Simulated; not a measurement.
# P3C2: from a guess to a relaxed structure, part 2 of 3

Aim: relax a trial structure of P3C2 and see where it ends.

DFT PBE, scalar-relativistic, plane waves, PAW.

## (4) Coarse relaxation

File input.yaml:

```yaml
crystal:
  lattice:
    - [3.38008539, 0.0, 0.0]
    - [0.0, 3.38008539, 0.0]
    - [0.0, 0.0, 6.90909528]
  atoms:
    - { symbol: P, position: [0.0, 0.5, 0.36525381] }
    - { symbol: P, position: [0.5, 0.0, 0.63474619] }
    - { symbol: P, position: [0.5, 0.5, 0.0] }
    - { symbol: C, position: [0.5, 0.0, 0.26215757] }
    - { symbol: C, position: [0.0, 0.5, 0.73784243] }
basis:
  ecutwfc: 420
kpoints:
  mp_grid: { grid: [6, 6, 4] }
hamiltonian:
  xc: pbe
scf:
  occupations: { method: gaussian, width: 0.1 }
  lower_state_search: "off"
output:
  forces: true
  stress: true
  eigenvalues: true
relax:
  adjacent_minimum: "off"
  f_tol: 0.04
  max_steps: 70
  cell: { stress_tol: 0.4 }
```

Launch:

```sh
$ dft run input.yaml --threads 1 --pin off --max-ram 2560MiB --backend cpu --events-out ev --progress --plain --runs-dir out
```

Log:

```text
Warning: RAYON_NUM_THREADS=1 ignored (pool sized by the plan → 1); use --threads N
Engine: dft, x86_64-unknown-linux-gnu
Pseudopotentials: kind: paw
Pseudopotential: P, paw, valence charge 5, recommended cutoff 420 eV (normal), P.paw
Pseudopotential: C, paw, valence charge 4, recommended cutoff 420 eV (normal), C.paw
Functional definition: PBE
  parameter kappa = 0.804
  parameter beta = 0.06672455060314922
  exchange = pbe_x(kappa = kappa, mu = beta*pi^2/3)
  correlation = pbe_c(beta = beta)
Crystal: 5 atoms, lattice volume = 78.936 Å³
Basis set: ecut = 420 eV, 1527 PW (Γ), exchange–correlation on 48×48×96 points (8 copies of the dense FFT grid, shifted against one another)
Bands: 17, of which v1, the nominal top of the filled ones, is band 12 counted from 1 (11 counted from 0)
Symmetry: 8 space group operations
Space group: P-4m2 (ITA 115), of the structure as read, at distance tolerance 4.3e-5 Å
k-points: 30 of 144 (time reversal used)
Non-local potential: P, projectors of the file, l = 0: 2, l = 1: 2, l = 2: 2
Non-local potential: C, projectors of the file, l = 0: 2, l = 1: 2, l = 2: 1
PAW form: soft (Blöchl's): semilocal exchange-correlation on the pseudo side does not see the compensation charge
PAW one-centre angular grid: P, 110 points (default); XC on 64 Gauss nodes
PAW one-centre angular grid: C, 110 points (default); XC on 64 Gauss nodes
Initial density: superposition of atomic densities (neutral atoms: chi_scale 0, normalization atom), corrected by the library's trained network
Initial wavefunctions: pseudopotential atomic-orbital guess
Functional: x = pbe(κ = 0.804, μ = 0.2195149727645171), c = pbe(β = 0.06672455060314922)
SCF iter   1: F=—  HF=-2758.133393 eV  |F-HF|=—  |Δ(HF+E_count)|=         —  Δρ=4.40e-3  dr2=2.61e-2  ethr=1.77e-3  ⟨swp⟩=7.6  Hψ=3334  notcnv=0
preconditioner: auto → Kerker (q_TF=auto, 2.221 Å⁻¹)  [metal: Δε(μ)=0.031 eV  Ē_g=7.749 eV  σ=0.100 eV  W_gap=0.17  n_scr=16 (ndim 8)  ℏωp=20.0 eV  f_vac=0.000  D(μ)=3.28/eV (n_scr^D=30)]
SCF iter   2: F=—  HF=-2758.129629 eV  |F-HF|=—  |Δ(HF+E_count)|=   3.76e-3  Δρ=2.22e-3  dr2=6.85e-3  ethr=1.13e-4  ⟨swp⟩=1.5  Hψ=807  notcnv=0
SCF iter   3: F=—  HF=-2758.128812 eV  |F-HF|=—  |Δ(HF+E_count)|=   8.17e-4  Δρ=4.19e-4  dr2=1.74e-4  ethr=2.98e-5  ⟨swp⟩=2.6  Hψ=780  notcnv=0
SCF iter   4: F=—  HF=-2758.128809 eV  |F-HF|=—  |Δ(HF+E_count)|=   3.14e-6  Δρ=9.79e-5  dr2=1.06e-5  ethr=7.55e-7  ⟨swp⟩=2.8  Hψ=891  notcnv=0
SCF iter   5: F=—  HF=-2758.128809 eV  |F-HF|=—  |Δ(HF+E_count)|=   5.10e-8  Δρ=2.99e-5  dr2=9.64e-7  ethr=4.62e-8  ⟨swp⟩=2.4  Hψ=770  notcnv=0
SCF iter   6: F=-2758.128809 eV  HF=-2758.128809 eV  |F-HF|=1.41e-8  |Δ(HF+E_count)|=   1.53e-7  Δρ=5.76e-6  dr2=6.09e-8  ethr=4.35e-10  ⟨swp⟩=9.9  Hψ=2997  notcnv=0
SCF 1 converged in 6 iterations: F = -2758.128809 eV  dr2 = 6.09e-8
relax step   1: F+E_penalty+E_count = -2758.12880938 eV  Δ(F+E_penalty+E_count) = +0.000e0 eV  max|allowed force component| = 9.439e-1 eV/Å  Δτ_max = 0.0000 Å  P = -21.489 GPa  Ω = 78.936 Å³  (6 SCF iters, dr2 threshold 1.00e-7 eV, accepted)
Crystal: 5 atoms, lattice volume = 69.025 Å³
Basis set: ecut = 420 eV, 1373 PW (Γ), exchange–correlation on 48×48×96 points (8 copies of the dense FFT grid, shifted against one another)
Initial density: handed on by an earlier stage of this run
Initial wavefunctions: those handed on with the density
iter 1 solved again at ethr=5.50e-4 eV; its pass at ethr=3.10e-3 eV (dr2=1.26e-1 eV) is discarded
SCF iter   1: F=—  HF=-2759.543623 eV  |F-HF|=—  |Δ(HF+E_count)|=         —  Δρ=1.11e-2  dr2=1.27e-1  ethr=5.50e-4  ⟨swp⟩=1.1  Hψ=3959  notcnv=0
preconditioner: auto → Kerker (q_TF=auto, 2.272 Å⁻¹)  [metal: Δε(μ)=0.061 eV  Ē_g=8.502 eV  σ=0.100 eV  W_gap=0.31  n_scr=16 (ndim 8)  ℏωp=21.4 eV  f_vac=0.000  D(μ)=2.34/eV (n_scr^D=16)]
SCF iter   2: F=—  HF=-2759.524771 eV  |F-HF|=—  |Δ(HF+E_count)|=   1.89e-2  Δρ=5.21e-3  dr2=2.83e-2  ethr=5.50e-4  ⟨swp⟩=1.2  Hψ=526  notcnv=0
SCF iter   3: F=—  HF=-2759.520256 eV  |F-HF|=—  |Δ(HF+E_count)|=   4.52e-3  Δρ=9.30e-4  dr2=6.40e-4  ethr=1.23e-4  ⟨swp⟩=2.3  Hψ=728  notcnv=0
SCF iter   4: F=—  HF=-2759.520514 eV  |F-HF|=—  |Δ(HF+E_count)|=   2.58e-4  Δρ=1.69e-4  dr2=3.65e-5  ethr=2.78e-6  ⟨swp⟩=2.5  Hψ=791  notcnv=0
SCF iter   5: F=—  HF=-2759.520543 eV  |F-HF|=—  |Δ(HF+E_count)|=   2.92e-5  Δρ=5.18e-5  dr2=4.28e-6  ethr=1.59e-7  ⟨swp⟩=2.4  Hψ=834  notcnv=0
SCF iter   6: F=-2759.520546 eV  HF=-2759.520546 eV  |F-HF|=5.64e-8  |Δ(HF+E_count)|=   2.75e-6  Δρ=1.21e-5  dr2=2.05e-7  ethr=2.17e-9  ⟨swp⟩=5.1  Hψ=2857  notcnv=0
SCF 2 converged in 6 iterations: F = -2759.520546 eV  dr2 = 2.05e-7
relax step   2: F+E_penalty+E_count = -2759.52054573 eV  Δ(F+E_penalty+E_count) = -1.392e0 eV  max|allowed force component| = 1.370e0 eV/Å  Δτ_max = 0.0697 Å  P = -17.451 GPa  Ω = 69.025 Å³  energy of the carried Pulay correction = +8.029e-3 eV  (6 SCF iters, dr2 threshold 5.00e-7 eV, accepted)
Crystal: 5 atoms, lattice volume = 59.407 Å³
Basis set: ecut = 420 eV, 1181 PW (Γ), exchange–correlation on 48×48×96 points (8 copies of the dense FFT grid, shifted against one another)
iter 1 solved again at ethr=8.16e-4 eV; its pass at ethr=3.10e-3 eV (dr2=1.88e-1 eV) is discarded
SCF iter   1: F=—  HF=-2760.849645 eV  |F-HF|=—  |Δ(HF+E_count)|=         —  Δρ=1.64e-2  dr2=1.88e-1  ethr=8.16e-4  ⟨swp⟩=1.0  Hψ=3925  notcnv=0
preconditioner: auto → Kerker (q_TF=auto, 2.329 Å⁻¹)  [metal: Δε(μ)=0.029 eV  Ē_g=9.586 eV  σ=0.100 eV  W_gap=0.16  n_scr=16 (ndim 8)  ℏωp=23.1 eV  f_vac=0.000  D(μ)=1.81/eV (n_scr^D=16)]
SCF iter   2: F=—  HF=-2760.814819 eV  |F-HF|=—  |Δ(HF+E_count)|=   3.48e-2  Δρ=6.12e-3  dr2=2.03e-2  ethr=8.16e-4  ⟨swp⟩=2.4  Hψ=874  notcnv=0
SCF iter   3: F=—  HF=-2760.813293 eV  |F-HF|=—  |Δ(HF+E_count)|=   1.53e-3  Δρ=2.95e-3  dr2=4.92e-3  ethr=8.81e-5  ⟨swp⟩=1.0  Hψ=520  notcnv=0
SCF iter   4: F=—  HF=-2760.813661 eV  |F-HF|=—  |Δ(HF+E_count)|=   3.68e-4  Δρ=4.49e-4  dr2=1.54e-4  ethr=2.14e-5  ⟨swp⟩=2.0  Hψ=831  notcnv=0
SCF iter   5: F=—  HF=-2760.813769 eV  |F-HF|=—  |Δ(HF+E_count)|=   1.08e-4  Δρ=1.23e-4  dr2=1.88e-5  ethr=6.68e-7  ⟨swp⟩=2.2  Hψ=790  notcnv=0
SCF iter   6: F=—  HF=-2760.813778 eV  |F-HF|=—  |Δ(HF+E_count)|=   9.02e-6  Δρ=3.36e-5  dr2=8.98e-7  ethr=8.19e-8  ⟨swp⟩=2.2  Hψ=796  notcnv=0
SCF iter   7: F=-2760.813778 eV  HF=-2760.813778 eV  |F-HF|=7.44e-8  |Δ(HF+E_count)|=   3.22e-7  Δρ=9.24e-6  dr2=1.34e-7  ethr=2.17e-9  ⟨swp⟩=5.3  Hψ=2374  notcnv=0
SCF 3 converged in 7 iterations: F = -2760.813778 eV  dr2 = 1.34e-7
relax step   3: F+E_penalty+E_count = -2760.81377799 eV  Δ(F+E_penalty+E_count) = -1.293e0 eV  max|allowed force component| = 1.122e0 eV/Å  Δτ_max = 0.1776 Å  P = -8.391 GPa  Ω = 59.407 Å³  energy of the carried Pulay correction = +1.693e-2 eV  (7 SCF iters, dr2 threshold 5.00e-7 eV, accepted)
[... from here on, the SCF cycles and remarks between the steps are left out ...]
relax step   4: F+E_penalty+E_count = -2761.36214745 eV  Δ(F+E_penalty+E_count) = -5.484e-1 eV  max|allowed force component| = 8.450e-1 eV/Å  Δτ_max = 0.1776 Å  P = +4.524 GPa  Ω = 53.366 Å³  energy of the carried Pulay correction = +2.318e-2 eV  (6 SCF iters, dr2 threshold 5.00e-7 eV, accepted)
relax step   5: F+E_penalty+E_count = -2761.80118181 eV  Δ(F+E_penalty+E_count) = -4.390e-1 eV  max|allowed force component| = 6.887e-1 eV/Å  Δτ_max = 0.1148 Å  P = +4.535 GPa  Ω = 52.819 Å³  energy of the carried Pulay correction = +2.377e-2 eV  (7 SCF iters, dr2 threshold 5.00e-7 eV, accepted)
relax step   6: F+E_penalty+E_count = -2762.22788547 eV  Δ(F+E_penalty+E_count) = -4.267e-1 eV  max|allowed force component| = 6.673e-1 eV/Å  Δτ_max = 0.1155 Å  P = +2.805 GPa  Ω = 53.050 Å³  energy of the carried Pulay correction = +2.352e-2 eV  (6 SCF iters, dr2 threshold 5.00e-7 eV, accepted)
relax step   7: F+E_penalty+E_count = -2762.61987412 eV  Δ(F+E_penalty+E_count) = -3.920e-1 eV  max|allowed force component| = 5.565e-1 eV/Å  Δτ_max = 0.1951 Å  P = +5.755 GPa  Ω = 52.496 Å³  energy of the carried Pulay correction = +2.412e-2 eV  (6 SCF iters, dr2 threshold 5.00e-7 eV, accepted)
relax step   8: F+E_penalty+E_count = -2762.96216180 eV  Δ(F+E_penalty+E_count) = -3.423e-1 eV  max|allowed force component| = 9.055e-1 eV/Å  Δτ_max = 0.1972 Å  P = +1.219 GPa  Ω = 54.583 Å³  energy of the carried Pulay correction = +2.187e-2 eV  (7 SCF iters, dr2 threshold 5.00e-7 eV, accepted)
relax step   9: F+E_penalty+E_count = -2763.35208861 eV  Δ(F+E_penalty+E_count) = -3.899e-1 eV  max|allowed force component| = 7.497e-2 eV/Å  Δτ_max = 0.1949 Å  P = +8.637 GPa  Ω = 55.520 Å³  energy of the carried Pulay correction = +2.088e-2 eV  (7 SCF iters, dr2 threshold 5.00e-7 eV, accepted)
relax step  10: F+E_penalty+E_count = -2762.21881620 eV  Δ(F+E_penalty+E_count) = +1.133e0 eV  max|allowed force component| = 6.015e0 eV/Å  Δτ_max = 0.1851 Å  P = +7.178 GPa  Ω = 62.670 Å³  energy of the carried Pulay correction = +1.377e-2 eV  (6 SCF iters, dr2 threshold 5.00e-7 eV, rejected (line search))
relax step  11: F+E_penalty+E_count = -2763.39410247 eV  Δ(F+E_penalty+E_count) = -4.201e-2 eV  max|allowed force component| = 8.458e-1 eV/Å  Δτ_max = 0.0391 Å  P = -3.793 GPa  Ω = 59.300 Å³  energy of the carried Pulay correction = +1.703e-2 eV  (7 SCF iters, accepted)
relax step  12: F+E_penalty+E_count = -2763.43661911 eV  Δ(F+E_penalty+E_count) = -4.252e-2 eV  max|allowed force component| = 4.085e-1 eV/Å  Δτ_max = 0.0810 Å  P = -0.080 GPa  Ω = 60.325 Å³  energy of the carried Pulay correction = +1.602e-2 eV  (6 SCF iters, dr2 threshold 5.00e-7 eV, accepted)
relax step  13: F+E_penalty+E_count = -2763.45148023 eV  Δ(F+E_penalty+E_count) = -1.486e-2 eV  max|allowed force component| = 3.557e-2 eV/Å  Δτ_max = 0.0340 Å  P = +0.414 GPa  Ω = 58.650 Å³  energy of the carried Pulay correction = +1.768e-2 eV  (6 SCF iters, dr2 threshold 5.00e-7 eV, accepted)
relax step  14: F+E_penalty+E_count = -2763.45227389 eV  Δ(F+E_penalty+E_count) = -7.937e-4 eV  max|allowed force component| = 2.912e-3 eV/Å  Δτ_max = 0.0059 Å  P = +0.026 GPa  Ω = 59.089 Å³  energy of the carried Pulay correction = +1.724e-2 eV  (6 SCF iters, dr2 threshold 5.00e-7 eV, accepted)
relax step  15: F+E_penalty+E_count = -2763.45568420 eV  Δ(F+E_penalty+E_count) = -3.410e-3 eV  max|allowed force component| = 2.853e-3 eV/Å  Δτ_max = 0.0000 Å  P = +0.104 GPa  Ω = 59.089 Å³  stress off target by 5.37e-1 GPa  SCF on the basis re-selected at this cell (its energy is not comparable with the rows above)  (6 SCF iters)
relax step  16: F+E_penalty+E_count = -2763.45585384 eV  Δ(F+E_penalty+E_count) = -1.696e-4 eV  max|allowed force component| = 3.076e-3 eV/Å  Δτ_max = 0.0050 Å  P = +0.022 GPa  Ω = 59.341 Å³  energy of the carried Pulay correction = -3.278e-4 eV  (6 SCF iters, dr2 threshold 5.00e-7 eV, accepted)
iter 1 solved again at ethr=1.09e-6 eV; its pass at ethr=3.10e-3 eV (dr2=2.52e-4 eV) is discarded
SCF iter   1: F=—  HF=-2763.456157 eV  |F-HF|=—  |Δ(HF+E_count)|=         —  Δρ=1.78e-5  dr2=2.72e-8  ethr=1.09e-6  ⟨swp⟩=3.0  Hψ=4684  notcnv=0
eigensolver tolerance schedule: the retry pair's looser diagonalisation over-reported the residual by 9240.26 of it (diagonalisation noise at an unbounded share of the residual, at the tolerance the schedule requests for it); recorded, not acted on — ethr = c·dr2/N_el stays at c = 1.0e-1
preconditioner: auto → none  [insulator: Δε(μ)=0.231 eV  Ē_g=10.703 eV  σ=0.100 eV  W_gap=0.85  n_scr=8 (ndim 8)  ℏωp=23.1 eV  f_vac=0.000  D(μ)=0.73/eV (n_scr^D=2)  ε∞_Penn≈5.7]
SCF iter   2: F=—  HF=-2763.456160 eV  |F-HF|=—  |Δ(HF+E_count)|=   2.87e-6  Δρ=8.82e-6  dr2=6.94e-9  ethr=1.18e-10  ⟨swp⟩=3.1  Hψ=1108  notcnv=0
SCF iter   3: F=—  HF=-2763.456160 eV  |F-HF|=—  |Δ(HF+E_count)|=   2.48e-8  Δρ=1.76e-6  dr2=4.06e-9  ethr=3.02e-11  ⟨swp⟩=2.0  Hψ=819  notcnv=0
iter 4 did not close the SCF: its close was put off for the readings that it lacked (scf_convergence_deferred on its scf_iter line)
SCF iter   4: F=-2763.456160 eV  HF=-2763.456160 eV  |F-HF|=7.69e-11  |Δ(HF+E_count)|=  5.07e-10  Δρ=6.77e-7  dr2=1.08e-10  ethr=1.76e-11  ⟨swp⟩=2.3  Hψ=725  notcnv=0
iter 5 did not close the SCF: its close was put off for the readings that it lacked (scf_convergence_deferred on its scf_iter line)
SCF iter   5: F=-2763.456160 eV  HF=-2763.456160 eV  |F-HF|=0.00e0  |Δ(HF+E_count)|=  1.39e-10  Δρ=6.70e-8  dr2=1.89e-12  ethr=1.00e-12  ⟨swp⟩=2.6  Hψ=863  notcnv=0
SCF iter   6: F=-2763.456160 eV  HF=-2763.456160 eV  |F-HF|=9.09e-13  |Δ(HF+E_count)|=  1.36e-12  Δρ=1.51e-8  dr2=4.03e-14  ethr=1.00e-12  ⟨swp⟩=1.1  Hψ=1195  notcnv=0
SCF 17 converged in 6 iterations: F = -2763.456160 eV  dr2 = 4.03e-14
relax step  17: F+E_penalty+E_count = -2763.45616023 eV  Δ(F+E_penalty+E_count) = -3.064e-4 eV  max|allowed force component| = 3.011e-3 eV/Å  Δτ_max = 0.0000 Å  P = +0.031 GPa  Ω = 59.341 Å³  stress off target by 7.74e-2 GPa  SCF on the basis re-selected at this cell (its energy is not comparable with the rows above)  (6 SCF iters)
basis re-selected at this cell: Δ(F+E_penalty+E_count) = -3.064e-4 eV, ΔP = +0.009 GPa vs the last step (what re-selecting the basis moved, of the pressure what is left beyond the Pulay correction that the steps carried, after the strain that the cell walked since its last selection, with what the two solves' SCF thresholds leave and, on support functions, any second-order correction that the steps lacked; it is no measure of the basis error at this ecutwfc). This SCF's stress stands 7.74e-2 GPa from its target on what of the cell is left free (relax.cell.stress_tol is 4.00e-1 GPa) and its largest allowed force component is 3.01e-3 eV/Å (relax.f_tol is 4.00e-2 eV/Å): within both
SCF converged after 6 iterations
Free energy (F): -2763.456160 eV
Harris-Foulkes:  -2763.456160 eV  (|F-HF|=9.09e-13)
Internal energy: -2763.452520 eV  (E = F + TS)
E sigma→0 (E₀):  -2763.454340 eV
Entropy (-TS):   -0.003640 eV (-0.728 meV/atom)
Fermi energy:    9.793448 eV
--- Per-component energies (eV) ---
  E_band       = 68.680119
  E_kinetic    = 396.218220
  E_local      = -664.597363  (includes V_loc(G=0)·N_el)
  E_nonlocal   = 151.889687
  E_hartree    = 262.038944
  E_xc         = -282.600849
  E_vxc        = -304.546552  (∫ρ·V_xc dr)
  E_paw        = -1904.955378  (= ΣΔE_a)
  E_vpaw       = -34.361786  (= ΣTr[D̂ρ^β])
  E_aug_tail   = 0.000023  (compensation charges beyond the density's cutoff)
  E_ewald      = -721.445803
  E_smearing   = -0.003640  (= −TS)
  E_closure    = 0.000000  (closes the sum)
  Σ components = -2763.456160   (vs F -2763.456160, Δ=0.00e0)
--- Forces (eV/Å), atoms counted from 1 ---
  atom   1  P     -0.00000000    -0.00000000    -0.00301144
  atom   2  P     -0.00000000    -0.00000000     0.00301144
  atom   3  P      0.00000000     0.00000000    -0.00000000
  atom   4  C      0.00000000     0.00000000     0.00182290
  atom   5  C      0.00000000     0.00000000    -0.00182290
  max |Σ_I F_I| component: 1.11e-16 eV/Å
--- Stress (GPa, compression-positive) ---
        0.007297      -0.000000      -0.000000
       -0.000000       0.007297      -0.000000
       -0.000000      -0.000000       0.077426
  P = ⅓ Tr σ = 0.0307 GPa (0.307 kbar)
--- Band table (eV; the first three rows and the last of 30) ---
  k-point 0: bands = ["-9.4787", "-5.1562", "-2.2293", "2.4580", "5.1334", "5.1334", "5.1868", "6.8032", "8.0874", "8.0874", "11.7785", "13.3833", "13.4532", "13.7661", "13.7661", "13.7792", "16.6260"]
  k-point 1: bands = ["-9.4759", "-5.2113", "-2.0205", "1.8871", "5.1342", "5.1342", "5.5709", "7.3046", "8.0828", "8.0828", "11.4680", "12.5973", "13.4202", "13.7921", "13.7921", "13.8314", "16.4914"]
  k-point 2: bands = ["-9.4730", "-5.2629", "-1.7842", "1.3959", "5.1351", "5.1351", "5.7571", "8.0783", "8.0783", "8.1724", "10.6009", "12.2223", "13.4264", "13.8185", "13.8185", "13.8838", "16.4210"]
  k-point 29: bands = ["-1.9307", "-1.9307", "-0.3964", "-0.3642", "2.4447", "2.9246", "3.1074", "3.1074", "3.8513", "7.2539", "7.2539", "7.9690", "7.9690", "10.3560", "13.7693", "14.5707", "16.4449"]
--- Relaxed structure (15 steps of the walk, 14 accepted, 2 SCFs on fresh bases) ---
  F+E_penalty+E_count = -2763.45616023 eV   max|allowed force component| = 3.011e-3 eV/Å   (the final SCF, on the basis selected at the relaxed cell)
  cell:  # Å, volume = 59.3408 Å³
    - [2.7901288677918794, 1.8210584901036337e-33, 1.09263509406218e-32]
    - [1.8210584901036337e-33, 2.7901288677918794, 0.0]
    - [2.2334110237219079e-32, 0.0, 7.622633158769877]
  atoms:
    - { symbol: P, position: [3.123146988802119e-33, 0.5, 0.36612531900837925] }
    - { symbol: P, position: [0.5, 4.276423536147513e-50, 0.6338746809916206] }
    - { symbol: P, position: [0.5, 0.5, 1.4060381383928638e-18] }
    - { symbol: C, position: [0.5, 4.276423536147513e-50, 0.3844579828151838] }
    - { symbol: C, position: [7.727741123945945e-34, 0.5, 0.615542017184816] }
```

Run time: 3 min. Hardware: 1 thread of Intel Xeon at 2.50GHz (Skylake/Cascade Lake), shared host; peak memory 0.38 GiB.

Step by step:

```
step  energy from step 1 (eV/cell)  largest force component (eV/Å)  pressure (GPa)  volume (Å³)
   1                        0.0000                          0.9439          -21.49        78.94
   2                       -1.3917                          1.3702          -17.45        69.02
   3                       -2.6850                          1.1218           -8.39        59.41
   4                       -3.2333                          0.8450            4.52        53.37
   5                       -3.6724                          0.6887            4.54        52.82
   6                       -4.0991                          0.6673            2.80        53.05
   7                       -4.4911                          0.5565            5.75        52.50
   8                       -4.8334                          0.9055            1.22        54.58
   9                       -5.2233                          0.0750            8.64        55.52
  10                       -4.0900                          6.0146            7.18        62.67
  11                       -5.2653                          0.8458           -3.79        59.30
  12                       -5.3078                          0.4085           -0.08        60.33
  13                       -5.3227                          0.0356            0.41        58.65
  14                       -5.3235                          0.0029            0.03        59.09
  15                       -5.3269                          0.0029            0.10        59.09
  16                       -5.3270                          0.0031            0.02        59.34
  17                       -5.3274                          0.0030            0.03        59.34
```

Step 1 is the start. Steps 15, 17 each repeat the geometry before them on a plane-wave basis chosen anew, so the energy can jump there without any move. Step 10 was tried and not accepted.

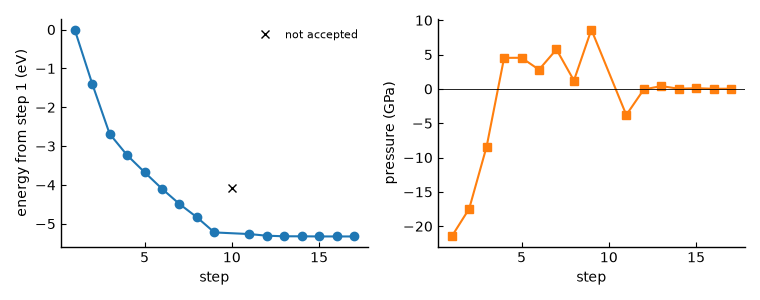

Energy and pressure along the relaxation.

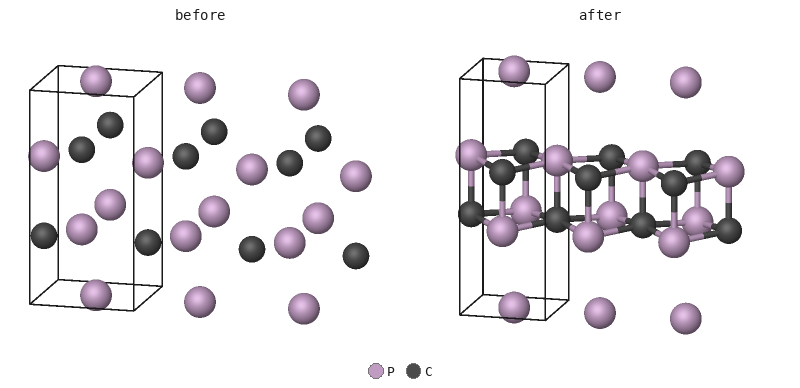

Before and after, at one scale.

|  | before | after | change |
| --- | --- | --- | --- |
| a (Å) | 3.380 | 2.790 | -17.5 % |
| b (Å) | 3.380 | 2.790 | -17.5 % |
| c (Å) | 6.909 | 7.623 | +10.3 % |
| volume (Å³/atom) | 15.79 | 11.87 | -24.8 % |
| shortest distance (Å) | 2.477 | 1.901 | -23.3 % |
| space group (0.01 Å) | P-4m2 | P-4m2 | same |

Forces and stress were held to the start's 8 operations: a distortion of lower symmetry was not tested.

## (5) Spin check on a coarse mesh

File input.yaml:

```yaml
crystal:
  lattice:
    - [2.7901288678, 0.0, 0.0]
    - [0.0, 2.7901288678, 0.0]
    - [0.0, 0.0, 7.6226331588]
  atoms:
    - { symbol: P, position: [0.0, 0.5, 0.366125319] }
    - { symbol: P, position: [0.5, 0.0, 0.633874681] }
    - { symbol: P, position: [0.5, 0.5, 0.0] }
    - { symbol: C, position: [0.5, 0.0, 0.3844579828], spin: 1.0 }
    - { symbol: C, position: [0.0, 0.5, 0.6155420172], spin: 1.0 }
basis:
  ecutwfc: 420
kpoints:
  mp_grid: { grid: [6, 6, 2] }
hamiltonian:
  xc: pbe
scf:
  occupations: { method: gaussian, width: 0.1 }
  lower_state_search: "off"
output:
  forces: true
  stress: true
  eigenvalues: true
  populations: true
magnetization:
  spin_polarized: true
```

Launch:

```sh
$ dft run input.yaml --threads 1 --pin off --max-ram 2560MiB --backend cpu --events-out ev --progress --plain --runs-dir out
```

Log, shortened:

```text
[...]
SCF converged after 18 iterations
Magnetization: 0.0000 μB (11.5000 up, 11.5000 down)
Absolute magnetization: 0.0000 μB (∫|ρ↑−ρ↓|, with the PAW one-centre terms)
Spin contamination: 0.0000 ħ² per cell (⟨S²⟩ above its minimum at these occupations)
[...]
  k-point 0 ↑: bands = ["-9.4935", "-5.1664", "-2.1966", "2.4492", "5.1210", "5.1210", "5.1821", "6.8059", "8.0776", "8.0776", "11.7660", "13.3715", "13.4547", "13.7696", "13.8058", "13.8058", "16.6170", "17.9769"]
[...]
--- Löwdin populations: 5 sites ---
  site symbol       q [e]    m [muB]
     0      P      3.9884     0.0000
     1      P      3.9884     0.0000
     2      P      5.0219     0.0000
     3      C      4.8258     0.0000
     4      C      4.8258     0.0000
  spilling = 0.015205 (of n_electrons = 23.000000)
```

It took 21 s on 1 thread of Intel Xeon at 2.50GHz (Skylake/Cascade Lake), shared host; peak memory 0.35 GiB.

Per atom:

| atom | Löwdin electrons |
| --- | --- |
| P1 | 3.99 |
| P2 | 3.99 |
| P3 | 5.02 |
| C4 | 4.83 |
| C5 | 4.83 |

The Löwdin counts miss 0.35 of the 23 electrons, which the atomic orbitals do not span, so they are no charges.

The same cell is solved with trial moments on C. The largest site moment that stays is 0.00 μB and the cell's total 0.00 μB. The workflow keeps spin only above 0.25 μB on a site, so the next run goes without spin.

[end of part 2 of 3]
